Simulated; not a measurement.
**Single-point calculation, with input and output: CHBCl (charge −1)**

System: CHBCl, charge −1.
Method: RKS PBE-D4/def2-TZVPPD.

The geometry comes from this level: PBE0-D4/def2-TZVPD.

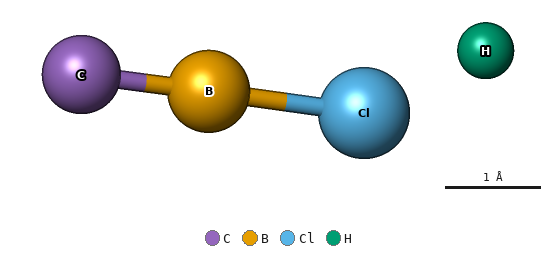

*The structure as given in the input (ball-and-stick view, seen at an oblique angle).*

Bond lengths as drawn: B–C 1.40 Å and B–Cl 1.71 Å.

Input file:
```yaml
crystal:
  periodic: [false, false, false]
  atoms:
    - {symbol: C, position_ang: [1.049873, -1.283472, 1.283506]}
    - {symbol: B, position_ang: [0.468813, -0.515744, 0.272047]}
    - {symbol: Cl, position_ang: [-0.231289, 0.415940, -0.979553]}
    - {symbol: H, position_ang: [-1.435953, 1.554086, -0.704605]}
basis:
  gaussian: {orbitals: "def2-TZVPPD.json"}
total_charge: -1
hamiltonian: {xc: pbe, dispersion: d4}
```

Run on 2 threads of Arm Neoverse V1, 95 GiB of memory available, shared host.

Launched with:
```bash
dft run in.yaml --threads 2 --pin off --events-out ev --progress --plain --max-ram 4352MiB
```

Log:
```
Functional definition: PBE
  name "PBE"
  cite "Perdew, Burke & Ernzerhof, Phys. Rev. Lett. 77, 3865 (1996) doi:10.1103/PhysRevLett.77.3865"
  parent pbe
  parameter kappa = 0.804
  parameter beta = 0.06672455060314922
  exchange = pbe_x(kappa = kappa, mu = beta*pi^2/3)
  correlation = pbe_c(beta = beta)
722 factors; their error is unknown
mean field evaluation 1: about -14212.2113 eV, gradient 9.2e1 eV
mean field evaluation 2: about -13911.2321 eV, gradient 2.2e2 eV
mean field evaluation 4: about -14211.2684 eV, gradient 9.0e1 eV
mean field evaluation 8: about -14239.8123 eV, gradient 1.9e0 eV
mean field evaluation 16: about -14233.6329 eV, gradient 2.6e1 eV
mean field -14239.88446012 eV, -523.3061017689 hartree, gradient 2.2e-5 eV, S^2 0.000000; 2 other end points of the search recorded, 0 dependent functions left out
reference -14239.88450560 eV, -523.3061034404 hartree; 15, 15 occupied and 127, 127 virtual orbitals, 722 factors
Total energy: -14239.97555459 eV, -523.3094494292 hartree
```

Results in brief:

| quantity | value |
| --- | --- |
| outcome | converged |
| total energy | −14239.9756 eV |
| mean-field energy | −14239.8845 eV |
| dispersion energy | −0.0910 eV |
| SCF solution under orbital rotations | stable |
| wall time | 2.2 s (CPU time 4.1 s) |
| peak memory | 0.15 GiB |
